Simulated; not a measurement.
# GaSb: single-point calculation

System: GaSb (2 atoms in the cell).
Method: DFT, PBE, plane waves, PAW, no spin polarisation.

The structure derives from an entry of the Crystallography Open Database. Some settings of this run were made unusual or wrong on purpose. The geometry comes from this level: r2SCAN.

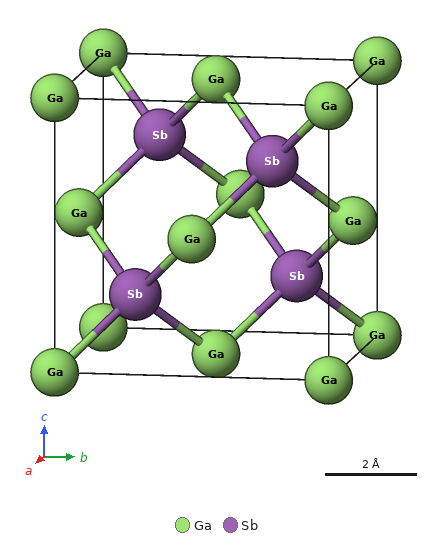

**Figure 1.** The input geometry (ball-and-stick view of the cell 4 times as large as that of the calculation, set on its symmetry axes, seen slightly off an axis). An atom can appear more than once, as a periodic image. Near neighbours in the periodic cell (some may lie outside the picture): Ga has 4 Sb at 2.66 Å; Sb has 4 Ga at 2.66 Å.

### Input
```yaml
crystal:
  lattice:
    - [0.0, 3.0658848223, 3.0658848223]
    - [3.0658848223, 0.0, 3.0658848223]
    - [3.0658848223, 3.0658848223, 0.0]
  atoms:
    - { symbol: Ga, position: [0.0, 0.0, 0.0] }
    - { symbol: Sb, position: [0.25, 0.25, 0.25] }
kpoints:
  mp_grid: { grid: [6, 6, 6] }
hamiltonian:
  xc: pbe
scf:
  occupations: { method: fermi_dirac, width: 0.02 }
  n_extra_bands: 4
  max_iter: 50
output:
  forces: true
  stress: true
  eigenvalues: true
total_charge: 2
```

Launched with:
```bash
dft run input.yaml --threads 4 --pin off --max-ram 3686MiB --backend cpu --events-out ev --progress --plain --runs-dir out
```

### Output
```
scf.n_extra_bands = 4 over 13 filled bands (N_el = 26.0): the run solves 17 bands
Engine: dft, aarch64-unknown-linux-gnu
Pseudopotentials: kind: paw
Pseudopotential: Ga, paw, valence charge 13, recommended cutoff 420 eV (normal), Ga.paw
Pseudopotential: Sb, paw, valence charge 15, recommended cutoff 420 eV (normal), Sb.paw
Functional definition: PBE
  parameter kappa = 0.804
  parameter beta = 0.06672455060314922
  exchange = pbe_x(kappa = kappa, mu = beta*pi^2/3)
  correlation = pbe_c(beta = beta)
Crystal: 2 atoms, lattice volume = 57.636 Å³
Basis set: ecut = 420 eV, 1139 PW (Γ), exchange–correlation on 60×60×60 points (8 copies of the dense FFT grid, shifted against one another)
Bands: 17, of which v1, the nominal top of the filled ones, is band 13 counted from 1 (12 counted from 0)
Symmetry: 24 space group operations
Space group: F-43m (ITA 216), of the structure as read, at distance tolerance 3.9e-5 Å
k-points: 16 of 216 (time reversal used)
Non-local potential: Ga, projectors of the file, l = 0: 2, l = 1: 2, l = 2: 3, l = 3: 1
Non-local potential: Sb, projectors of the file, l = 0: 2, l = 1: 2, l = 2: 2, l = 3: 2
PAW form: soft (Blöchl's): semilocal exchange-correlation on the pseudo side does not see the compensation charge
PAW one-centre angular grid: Ga, 590 points (default); XC on 64 Gauss nodes
PAW one-centre angular grid: Sb, 590 points (default); XC on 64 Gauss nodes
Initial density: superposition of atomic densities (neutral atoms scaled as one to the charged cell's electrons: chi_scale 0, normalization atom), corrected by the library's trained network
Initial wavefunctions: pseudopotential atomic-orbital guess
Functional: x = pbe(κ = 0.804, μ = 0.2195149727645171), c = pbe(β = 0.06672455060314922)
SCF iter   1: F=—  HF=-10289.194751 eV  |F-HF|=—  |Δ(HF+E_count)|=         —  Δρ=2.18e-1  dr2=1.84e1  ethr=1.77e-3  ⟨swp⟩=7.1  Hψ=1618  notcnv=0
preconditioner: auto → LDOS  [insulator: Δε(μ)=0.153 eV  Ē_g=8.470 eV  σ=0.020 eV  W_gap=0.60  n_scr=14 (ndim 8)  ℏωp=12.0 eV  f_vac=0.093  D(μ)=1.46/eV (n_scr^D=14)  ε∞_Penn≈3.0  β→1.0]
SCF iter   2: F=—  HF=-10285.186370 eV  |F-HF|=—  |Δ(HF+E_count)|=    4.01e0  Δρ=1.64e-1  dr2=7.78e0  ethr=1.77e-3  ⟨swp⟩=4.4  Hψ=1030  notcnv=0  defer=7
SCF iter   3: F=—  HF=-10281.003581 eV  |F-HF|=—  |Δ(HF+E_count)|=    4.18e0  Δρ=4.47e-2  dr2=8.82e-1  ethr=1.77e-3  ⟨swp⟩=4.7  Hψ=1012  notcnv=0  defer=6
SCF iter   4: F=—  HF=-10280.336922 eV  |F-HF|=—  |Δ(HF+E_count)|=   6.67e-1  Δρ=1.27e-2  dr2=1.03e-1  ethr=1.77e-3  ⟨swp⟩=2.6  Hψ=596  notcnv=0  defer=6
SCF iter   5: F=—  HF=-10280.304442 eV  |F-HF|=—  |Δ(HF+E_count)|=   3.25e-2  Δρ=3.02e-3  dr2=3.71e-3  ethr=3.97e-4  ⟨swp⟩=2.1  Hψ=587  notcnv=0  defer=6
SCF iter   6: F=—  HF=-10280.307553 eV  |F-HF|=—  |Δ(HF+E_count)|=   3.11e-3  Δρ=2.94e-4  dr2=7.25e-5  ethr=1.43e-5  ⟨swp⟩=2.8  Hψ=581  notcnv=0  defer=6
SCF iter   7: F=—  HF=-10280.307591 eV  |F-HF|=—  |Δ(HF+E_count)|=   3.82e-5  Δρ=4.41e-5  dr2=9.87e-7  ethr=2.79e-7  ⟨swp⟩=2.0  Hψ=391  notcnv=0  defer=6
SCF iter   8: F=-10280.307592 eV  HF=-10280.307592 eV  |F-HF|=1.12e-8  |Δ(HF+E_count)|=   9.22e-7  Δρ=9.16e-6  dr2=2.87e-8  ethr=3.85e-10  ⟨swp⟩=9.1  Hψ=1621  notcnv=0
SCF 1 converged in 8 iterations: F = -10280.307592 eV  dr2 = 2.87e-8
  greatest PAW one-centre occupation: 0.995 electrons in one spin orbital (limit 2), on the Sb atom at site 1 (counted from 0), in its partial waves of l = 2
SCF converged after 8 iterations
Free energy (F): -10280.307592 eV
Harris-Foulkes:  -10280.307592 eV  (|F-HF|=1.12e-8)
Internal energy: -10280.306008 eV  (E = F + TS)
E sigma→0 (E₀):  -10280.306800 eV
Entropy (-TS):   -0.001585 eV (-0.792 meV/atom)
Fermi energy:    5.620251 eV
--- Per-component energies (eV) ---
  E_band       = -289.583587
  E_kinetic    = 301.209461
  E_local      = -3908.112288  (includes V_loc(G=0)·N_el)
  E_nonlocal   = 781.500115
  E_hartree    = 1784.104687
  E_xc         = -189.172532
  E_vxc        = -129.981092  (∫ρ·V_xc dr)
  E_paw        = -6561.516595  (= ΣΔE_a)
  E_vpaw       = -902.396915  (= ΣTr[D̂ρ^β])
  E_aug_tail   = -0.000119  (compensation charges beyond the density's cutoff)
  E_ewald      = -2488.318735
  E_smearing   = -0.001585  (= −TS)
  E_closure    = 0.000000  (closes the sum)
  E_deformation_potential = 25.964215  (in the stress; not in F)
  Σ components = -10280.307592   (vs F -10280.307592, Δ=0.00e0)
--- Forces (eV/Å), atoms counted from 1 ---
  atom   1  Ga     0.00000000    -0.00000000     0.00000000
  atom   2  Sb    -0.00000000     0.00000000     0.00000000
  max |Σ_I F_I| component: 6.48e-17 eV/Å
--- Stress (GPa, compression-positive) ---
       11.695503       0.000000      -0.000000
       -0.000000      11.695503      -0.000000
        0.000000      -0.000000      11.695503
  P = ⅓ Tr σ = 11.6955 GPa (116.955 kbar)
--- Band table (eV; the first three rows and the last of 16) ---
  k-point 0: bands = ["-22.2816", "-22.2816", "-22.2816", "-22.2565", "-22.2565", "-7.6468", "-7.6468", "-7.6468", "-7.5909", "-7.5909", "-3.8867", "7.3985", "7.4714", "7.4714", "7.4714", "10.8547", "10.8547"]
  k-point 1: bands = ["-22.2815", "-22.2810", "-22.2810", "-22.2564", "-22.2564", "-7.6547", "-7.6440", "-7.6440", "-7.5913", "-7.5913", "-3.6245", "4.8552", "7.1392", "7.1392", "8.7230", "11.3440", "11.3440"]
  k-point 2: bands = ["-22.2812", "-22.2799", "-22.2799", "-22.2560", "-22.2560", "-7.6698", "-7.6387", "-7.6387", "-7.5916", "-7.5916", "-2.9458", "2.5575", "6.6521", "6.6521", "8.5016", "11.8913", "11.8913"]
  k-point 15: bands = ["-22.2823", "-22.2785", "-22.2768", "-22.2571", "-22.2546", "-7.6915", "-7.6281", "-7.6251", "-7.5978", "-7.5903", "-1.7184", "1.0385", "4.7716", "4.9426", "10.5983", "11.2186", "14.1700"]
```

### Outcome

- outcome: converged
- space group (tolerance 0.01 Å): F-43m (216)
- electrons treated: 26
- free energy: −10280.3076 eV
- Fermi energy: 5.620 eV
- band gap: none (metallic)
- pressure: 11.70 GPa
- largest force (length of the vector): under 0.001 eV/Å
- hardware: 4 threads of Arm Neoverse V2, 112 GiB of memory available, shared host
- wall time: 0.76 s (CPU time 2.1 s)
- peak memory: 0.34 GiB

### What went wrong

Some settings of this run were drawn to be unusual or wrong. It converged; results that depend on the unusual settings are not reference values. The cell is charged and computed with a neutralising background, so its energy and pressure depend on the cell and aren't those of a real crystal.
